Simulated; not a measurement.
# V_Ga-Bi_N in GaN (F-43m), charge −3, part 2 of 2

Aim: the structure, spin and electronic states of V_Ga-Bi_N in GaN (F-43m) with charge −3. The model is a cell of 54 host atoms with 1 site emptied and Bi put on another atom's site.

Plane-wave PAW DFT, r2SCAN; relaxation and single points of a defect supercell at fixed charge in a uniform background.

So far: Set-up; Relaxation, r2SCAN.

**2. Relaxation, r2SCAN (continued)**

Level of this step: plane-wave PAW DFT, r2SCAN; relaxation of all atoms of a defect supercell at fixed charge in a uniform background; PAW set soft_1.

Step by step:

| step | energy less that of the first step (eV) | largest force component (eV/Å) |
| --- | --- | --- |
| 1 | 0.0000 | 13.4793 |
| 2 | -9.6086 | 5.9099 |
| 3 | -12.5444 | 3.3751 |
| 4 | -13.8797 | 1.5413 |
| 5 | -14.3405 | 0.3624 |
| 6 | -14.5375 | 0.4613 |
| 7 | -14.5728 | 0.0526 |
| 8 | -14.5742 | 0.0111 |

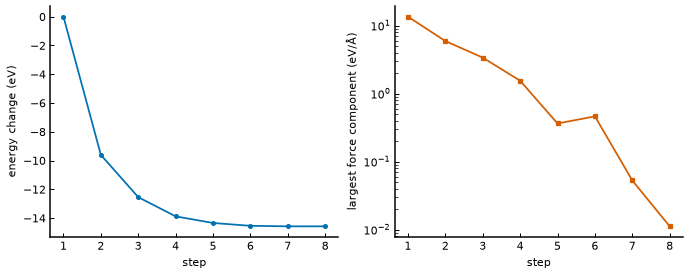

Energy and largest force along the relaxation.

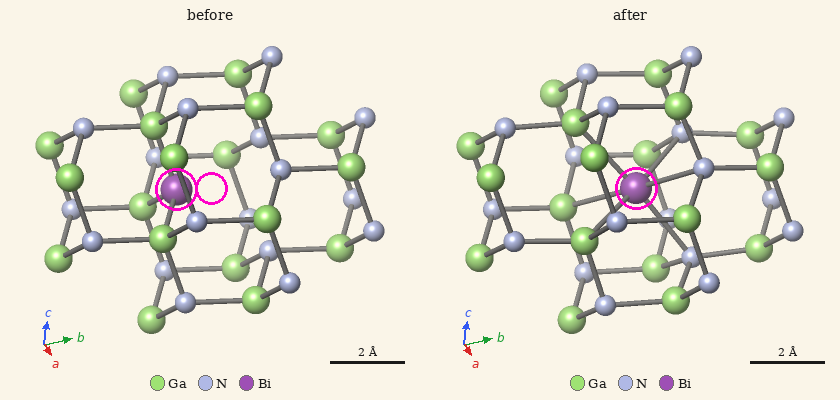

Before and after: the atoms that start within 5 Å of the centre. Bi30, which moves most, is ringed if it is among them. A ring with no atom in it marks the empty centre.

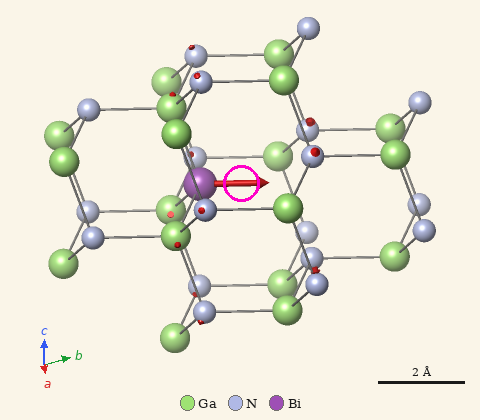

Displacements in the relaxation from the typed sites near the centre, exaggerated, the mean shift taken out; the longest in the cell stands for 1.07 Å. A ring marks the centre wherever it is empty.

The atoms that moved most (Å, from the sites as typed, ahead of the random displacement, the mean shift of all atoms taken out):

| atom | dx | dy | dz | length |
| --- | --- | --- | --- | --- |
| Bi30 | 0.618 | -0.617 | 0.618 | 1.070 |
| N18 | 0.106 | -0.103 | -0.126 | 0.195 |
| N34 | -0.126 | -0.103 | 0.106 | 0.194 |
| N35 | 0.090 | 0.124 | 0.090 | 0.178 |
| Ga29 | -0.035 | -0.073 | -0.035 | 0.089 |
| N26 | 0.033 | 0.081 | -0.009 | 0.088 |
| N47 | -0.009 | 0.081 | 0.033 | 0.087 |
| Ga46 | -0.031 | 0.030 | 0.076 | 0.087 |

The largest force component ends at 0.0111 eV/Å, within the tolerance of 0.02 eV/Å. The energy fell by 14.57 eV, counted from the randomly displaced start.

Neighbours of the ideal centre at the end:

```csv
atom,distance (Å)
Bi30,0.099
Ga25,2.506
Ga46,2.510
Ga29,2.517
N35,2.605
N18,2.626
N34,2.630
Ga31,3.324
Ga52,3.327
Ga13,3.328
Ga17,3.329
Ga33,3.332
Ga50,3.335
```

**3. Levels and charges at this geometry**

This run also reports how far each state near the gap is spread, and the spin density at the nuclei.

qm3_M2.point/input.yaml reads:

```yaml
crystal:
  checkpoint: "../qm3_M2.relax.run"
  host: checkpoint
total_charge: -3
basis:
  ecutwfc: 500
  xc_grid: 2
hamiltonian:
  xc: r2scan
  pseudopotentials: { kind: paw, paw: { folder: soft_1 } }
kpoints:
  mp_grid: { grid: [2, 2, 2], shift: [0.5, 0.5, 0.5] }
magnetization:
  spin_polarized: true
  initial_magnetization: 2
  spin_locking: { lock_magnetization: hard }
scf:
  occupations: { method: fixed }
  max_iter: 80
output:
  forces: true
  eigenvalues: true
  charged_corrections:
    epsilon: 6.0
    static_epsilon: 10.56
    defect_position: [0.375, 0.541667, 0.708333]
  eigenstates: { localisation: true }
  populations: true
  efg: {}
  band_densities: [{ bands: [v1, v1] }, { bands: [c1, c1] }]
  write_density: true
  write_potential: true
  volumetric_format: npy
checkpoint:
  read: "../qm3_M2.relax.run"
  write: "../qm3_M2.point.run"
  compress: false
  write_wavefunctions: false
  write_every: 100000
```

On the command line:

```sh
$ dft run input.yaml --threads 4 --pin off --max-ram 15073MiB --backend cpu --events-out ev --progress --plain --runs-dir out
```

Numbers of over 12 decimals in the logs are rounded to 6 here.

Log:

```text
[...]
crystal.checkpoint: the structure is that of <dir>, a `relax` run, at its step 8: its result, under r2scan at a charge of -3 e; 53 atoms read, 0 with a starting moment; crystal.structure_sha256 for this input is
Bi: output.efg is read without spin–orbit coupling, which moves field gradients at and beside such atoms by some per cent and up to a factor of two; PAW files take it under magnetization.noncollinear and magnetization.spin_orbit
[...]
Crystal: 53 atoms, lattice volume = 614.353 Å³
Basis set: ecut = 500 eV, 15593 PW (Γ), exchange–correlation on 144×144×144 points (8 copies of the dense FFT grid, shifted against one another)
Bands: 297, of which v1, the nominal top of the filled ones, is band 243 counted from 1 (242 counted from 0)
Symmetry: 1 space group operations
[...]
k-points: 4 of 8 (time reversal used)
[...]
Stability of the state it starts from, as read at its close in the collinear treatment: not read, because the mixer in use, unlike msr1, does not test its closes by its own steps (another_mixer); its run was given moments
Starting moments: Σ|m| = 2 μB on 53 of 53 sites; this step starts from the density that it was given
[...]
SCF iter   1: F=—  HF=-120955.772653 eV  |F-HF|=—  |Δ(HF+E_count)|=         —  Δρ=6.37e-7 (↑6.37e-7 ↓6.26e-7)  dr2=7.81e-9  dr2_τ=4.15e-11  dr2_m=1.71e-11  M=2.000 μB ∫|m|=2.102 μB  β_m=1.20  ethr=5.09e-12  ⟨swp⟩=3.0  Hψ=5862  notcnv=0
[...]
SCF iter   2: F=-120955.772653 eV  HF=-120955.772653 eV  |F-HF|=4.86e-9  |Δ(HF+E_count)|=   4.58e-9  Δρ=4.99e-7 (↑4.99e-7 ↓4.99e-7)  dr2=4.98e-9  dr2_τ=2.42e-11  dr2_m=3.16e-12  M=2.000 μB ∫|m|=2.102 μB  ethr=1.61e-12  ⟨swp⟩=5.8  Hψ=10447  notcnv=0
SCF 1 converged in 2 iterations: F = -120955.772653 eV  dr2 = 4.98e-9
[...]
this state was not tested for a lower state beside it, because the mixer in use, unlike msr1, does not test its closes by its own steps (another_mixer; see scf.mixing.algorithm and scf.lower_state_search)
SCF converged after 2 iterations
Magnetization: 2.0000 μB (244.0000 up, 242.0000 down)
Absolute magnetization: 2.0812 μB (∫|ρ↑−ρ↓|, with the PAW one-centre terms)
[...]
Per-site moments (μB) at R_I (Å): [(0.00420739, 0.801596), (0.013535, 0.805364), (0.00398345, 0.801800), [... 50 left out ...]
Free energy (F): -120955.772653 eV
[...]
Internal energy: -120955.772653 eV  (E = F + TS)
E sigma→0 (E₀):  -120955.772653 eV
Fermi energy:    12.683626 (↑ 13.536601, ↓ 11.830650) eV
[...]
--- Forces (eV/Å), atoms counted from 1 ---
  atom   1  Ga     0.00447204     0.00305880     0.00397302
  atom   2  N     -0.00059003    -0.00669504    -0.00089353
  [... 10 atoms left out ...]
  atom  13  Ga    -0.00560350    -0.00847424    -0.00073012
  [... 4 atoms left out ...]
  atom  18  N      0.00814345    -0.00444452    -0.00279452
  [... 6 atoms left out ...]
  atom  25  Ga    -0.00509358    -0.00301099     0.00918703
  [... 3 atoms left out ...]
  atom  29  Ga    -0.00153231     0.00051684    -0.00327258
  atom  30  Bi    -0.00125700     0.00934597    -0.00659062
  atom  31  Ga    -0.00330623     0.00881502     0.00236261
  [... 2 atoms left out ...]
  atom  34  N     -0.00936289    -0.00263926     0.01097275
  atom  35  N     -0.00607570    -0.00031442    -0.00169126
  [... 10 atoms left out ...]
  atom  46  Ga     0.00454107     0.00087640    -0.00975882
  [... 5 atoms left out ...]
  atom  52  Ga     0.00741220     0.00767107    -0.00389570
  [... 1 atom left out ...]
  max |Σ_I F_I| component: 9.11e-4 eV/Å
--- PAW observables at the nuclei: V_zz in 10²¹ V/m², potentials from the cell's mean, atoms counted from 1 ---
  [... 24 lines on atoms farther from the defect left out ...]
  atom  13  Ga V_zz =    -4.035470   η = 0.4879   by run symmetry: allowed
            electrostatic potential = -4135.681881 V   contact ρ = 191346.765156 e/Å³   contact ρ_s (e/Å³): all electrons +0.416061, valence +0.408786
  [... 8 lines on atoms farther from the defect left out ...]
  atom  18  N  V_zz =    -3.346109   η = 0.0287   by run symmetry: allowed
[...]
atom  25  Ga V_zz =    -4.027648   η = 0.7531   by run symmetry: allowed
[...]
atom  29  Ga V_zz =    +3.715276   η = 0.9287   by run symmetry: allowed
[...]
atom  30  Bi V_zz =   +72.539513   η = 0.1328   by run symmetry: allowed
[...]
atom  31  Ga V_zz =    -3.711669   η = 0.4520   by run symmetry: allowed
[...]
atom  34  N  V_zz =    -3.336196   η = 0.0294   by run symmetry: allowed
[...]
atom  35  N  V_zz =    -2.878772   η = 0.0642   by run symmetry: allowed
[...]
atom  46  Ga V_zz =    -4.015690   η = 0.7584   by run symmetry: allowed
[...]
atom  52  Ga V_zz =    -3.695001   η = 0.4523   by run symmetry: allowed
[...]
--- Charged-cell corrections in eV (Makov–Payne, q = -3.000 e, ε = 6.000 of the electrons, 10.560 with the ions) ---
[...]
E_corr1          = +3.669272  (monopole, q²α_M/2εL)
  F Makov-Payne    = n/a  (the rows are of the electrons' constant alone; dft place-levels tells what screens the charge)
[...]
--- Band table (eV; the first three rows and the last of 8) ---
[...]
[... further k-points left out ...]
--- Löwdin populations: 53 sites ---
  site symbol       q [e]    m [muB]
     0     Ga     12.2131     0.0184
     1      N      5.8345     0.0150
  [... 10 atoms left out ...]
    12     Ga     12.2247     0.0117
  [... 4 atoms left out ...]
    17      N      5.8810     0.1420
  [... 6 atoms left out ...]
    24     Ga     12.5543     0.0848
  [... 3 atoms left out ...]
    28     Ga     12.5450     0.1151
    29     Bi     14.4491     0.2027
    30     Ga     12.2239     0.0114
  [... 2 atoms left out ...]
    33      N      5.8809     0.1423
    34      N      5.8736     0.1520
  [... 10 atoms left out ...]
    45     Ga     12.5544     0.0845
  [... 5 atoms left out ...]
    51     Ga     12.2239     0.0114
  [... 1 atom left out ...]
  spilling = 0.001968 (of n_electrons = 486.000000)
--- Band densities, each state counted as filled ---
  window                                       electrons  max residual (eV)  cut levels
  bands: [v1, v1]                    1.000000 + 1.000000             1.3e-5           0
  bands: [c1, c1]                    1.000000 + 1.000000             9.7e-6           0
```

Wall time 1.7 min (4 threads of Arm Neoverse V2, shared host); peak memory 4.7 GiB; 6.3 min of CPU time.

From eigenstates.tsv, first k-point; energies on the run's zero. The participation number counts the atoms that a state is spread over, of 53; bands count from 0.

| spin | band | energy (eV) | occupation | participation | largest share on | share |
| --- | --- | --- | --- | --- | --- | --- |
| down | 236 | 9.281 | 1.00 | 11.4 | N35 | 0.24 |
| down | 237 | 9.349 | 1.00 | 28.4 | N10 | 0.05 |
| down | 238 | 9.460 | 1.00 | 30.6 | N35 | 0.08 |
| down | 239 | 9.652 | 1.00 | 10.4 | N18 | 0.19 |
| down | 240 | 11.389 | 1.00 | 10.9 | Bi30 | 0.19 |
| down | 241 | 11.831 | 1.00 | 10.1 | Bi30 | 0.21 |
| down | 242 | 12.336 | 0.00 | 11.0 | Bi30 | 0.18 |
| down | 243 | 12.720 | 0.00 | 50.3 | N35 | 0.03 |
| down | 244 | 14.231 | 0.00 | 47.7 | Ga25 | 0.04 |
| down | 245 | 14.249 | 0.00 | 46.5 | Ga36 | 0.03 |
| down | 246 | 14.293 | 0.00 | 48.2 | Ga29 | 0.04 |
| up | 238 | 9.403 | 1.00 | 31.6 | N35 | 0.06 |
| up | 239 | 9.509 | 1.00 | 14.9 | N18 | 0.14 |
| up | 240 | 11.120 | 1.00 | 10.0 | Bi30 | 0.20 |
| up | 241 | 11.597 | 1.00 | 9.9 | Bi30 | 0.22 |
| up | 242 | 11.758 | 1.00 | 10.1 | Bi30 | 0.19 |
| up | 243 | 12.595 | 1.00 | 51.1 | N10 | 0.03 |
| up | 244 | 14.111 | 0.00 | 46.2 | Ga25 | 0.04 |
| up | 245 | 14.117 | 0.00 | 46.3 | Ga36 | 0.04 |
| up | 246 | 14.193 | 0.00 | 47.6 | Ga29 | 0.04 |
| up | 247 | 14.272 | 0.00 | 47.6 | N10 | 0.03 |
| up | 248 | 14.653 | 0.00 | 41.9 | Ga29 | 0.06 |

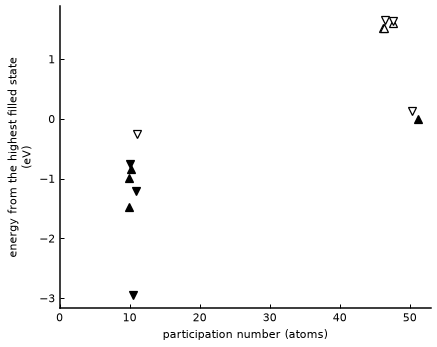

States next to the filling edge at the first k-point: energy against spread. Filled marks are occupied, open marks empty; triangles up and down are the spins.

Under r2SCAN at the first k-point of a 2×2×2 shifted mesh, the highest filled state is spin up, spread over 51 of 53 atoms, and the lowest empty one, 0.26 eV below it, is spin down, spread over 11 of 53 atoms.

Löwdin populations of the atoms near the centre, and their excess over far atoms of the same element, which can also hold differences between inequivalent host sites (the log counts sites from 0):

```csv
atom,distance from the centre (Å),electrons,excess
Bi30,0.10,14.449,-
Ga25,2.51,12.554,0.338
Ga46,2.51,12.554,0.338
Ga29,2.52,12.545,0.329
N35,2.61,5.874,0.036
N18,2.63,5.881,0.043
N34,2.63,5.881,0.043
Ga31,3.32,12.224,0.008
```

The largest moments in the atoms' spheres: N35 0.12, Bi30 0.11, N34 0.11, N18 0.11, N20 0.06, N41 0.06 μB.

Isotropic hyperfine couplings from the contact spin densities (Fermi contact term with core polarisation, no dipolar part), the largest:

```csv
atom,isotope,distance from the centre (Å),contact spin density (e/Å³),A (MHz)
Bi30,209Bi,0.10,109,5881.3
Ga29,69Ga,2.52,2.00,159.8
Ga1,69Ga,5.09,1.18,94.3
Ga38,69Ga,5.09,1.18,94.3
Ga3,69Ga,5.09,1.14,90.8
Ga25,69Ga,2.51,1.11,88.8
Ga46,69Ga,2.51,1.11,88.1
Ga36,69Ga,4.59,1.08,86.5
Ga40,69Ga,4.60,0.936,74.6
Ga19,69Ga,4.60,0.935,74.6
```

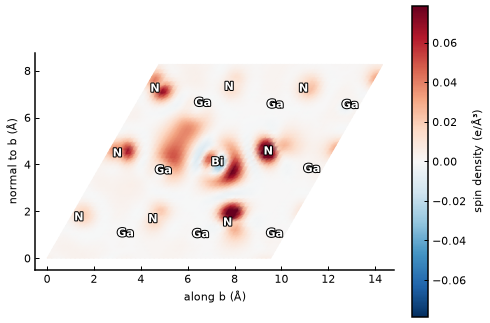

Spin density in the bc plane at fractional x = 0.375, through the centre, with atoms of Ga and N and Bi within 0.45 Å of it.

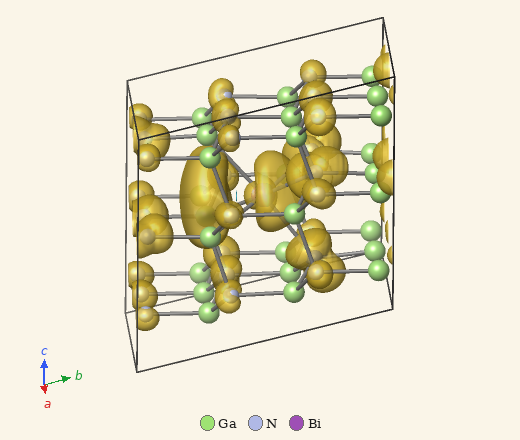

Surfaces of spin density = ±0.012 e/Å³, which hold about 50 % of the integral of its size. The two colours are the two signs.

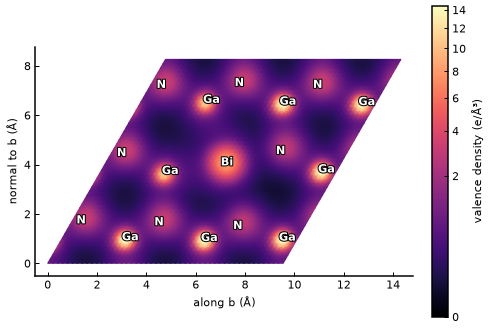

Valence density in the bc plane at fractional x = 0.375, through the centre, with atoms of Ga and N and Bi within 0.45 Å of it. It is the smooth field of the valence electrons, not physical close to the nuclei. The colour scale is stretched toward low values.

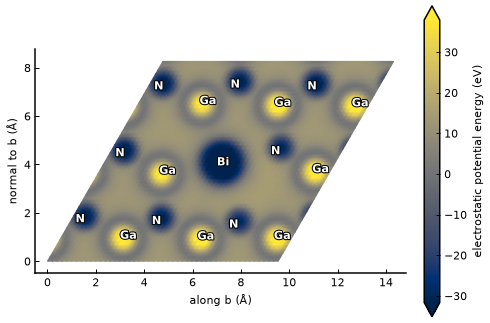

Electrostatic potential energy in the bc plane at fractional x = 0.375, through the centre, with atoms of Ga and N and Bi within 0.45 Å of it. With pseudopotentials it is smooth inside the atoms' cores, unlike the true potential.

From the caveats of place-levels on the r2SCAN run of this state at a 2×2×2 shifted mesh, each cut to its opening words:

- charge −3 (2 μB): how wide its charge is, is not read beside other atoms or cores, and a band state would take no correction
- charge −3 (2 μB): its alignment with the host at atomic sites is doubtful: the mean over the far sites moves by +0.0513 eV from their farther parts to their nearer, more than [...]
- charge −3 (2 μB): its displacements don't fall off away from the defect: farther atoms stand 0.028 Å off the host's places
- charge −3 (2 μB): its moments are held at its close (magnetization.spin_locking), by a field of 0.875 eV a Bohr magneton, and its energy and levels are of the state that this [...]
- charge −3 (2 μB): filled levels lie above empty ones at the fixed electron count
- charge −3 (2 μB): flagged: stability check not made

**4. What came out**

| Property | Result |
| --- | --- |
| charge | −3 |
| total moment | 2.00 μB, locked in the input |
| energy over the lowest state of this charge, uncorrected | 1.41 eV |
| energy gained in the first finished relaxation of this state as set up | 14.57 eV, from the randomly displaced start |
| largest displacement from the ideal sites | 1.07 Å |
| atoms nearest to the centre | Bi 0.10, Ga 2.51, Ga 2.51, Ga 2.52, N 2.61, N 2.63, N 2.63 Å |
| highest filled state at the first k-point | spin up, spread over 51 of 53 atoms |
| lowest empty state at the first k-point | 0.26 eV below it, spin down, spread over 11 of 53 atoms |

In words: At charge −3 the cell relaxes by 14.57 eV from its start (a figure that depends in part on that start) in its first finished relaxation; after the last one (r2SCAN) atoms stand up to 1.07 Å from the ideal sites; at the first k-point the highest filled state is spread over 51 of 53 atoms and the lowest empty one lies 0.26 eV below it. place-levels (r2SCAN) holds charge −3 at 0 μB (lowest) and 2 μB (1.16 eV over the lowest), and puts (−2/−3) at 2.17 eV (with band filling) (no change of the lowest state) above the valence top, with a gap of 2.17 eV. Another run of this charge, with another spin or start, lies 1.41 eV lower under r2SCAN at a 2×2×2 shifted mesh, so this is not the ground state. The energy fell by 14.574 eV from the randomly displaced start; against the sites as typed, Bi30 ends farthest off, by 1.07 Å, once the mean shift is taken out. Under r2SCAN the spin or a carrier reads as spread out; as far as it is, those hyperfine couplings shrink as the cell grows and aren't those of a centre alone. Keep in mind: r2SCAN makes the gap too small and tends to spread out bound carriers; spin–orbit coupling, which can matter with heavy atoms, is left out.

[Logs are printed without paths, hosts, clocks, repeated set-up lines and the standing remarks that a program may print on its own settings, such as how far it seeks lower states.]

[Hosts, paths, dates, database ids (printed as entryN), source tags and the programs' standing remarks are cut or masked in the printed files.]

[A defect's name tells the site on which it was built; relaxed atoms can leave that site.]

[For some hosts the program warned that the k-mesh of the response run may be too coarse for force constants and the static dielectric constant; such warnings are not shown here.]
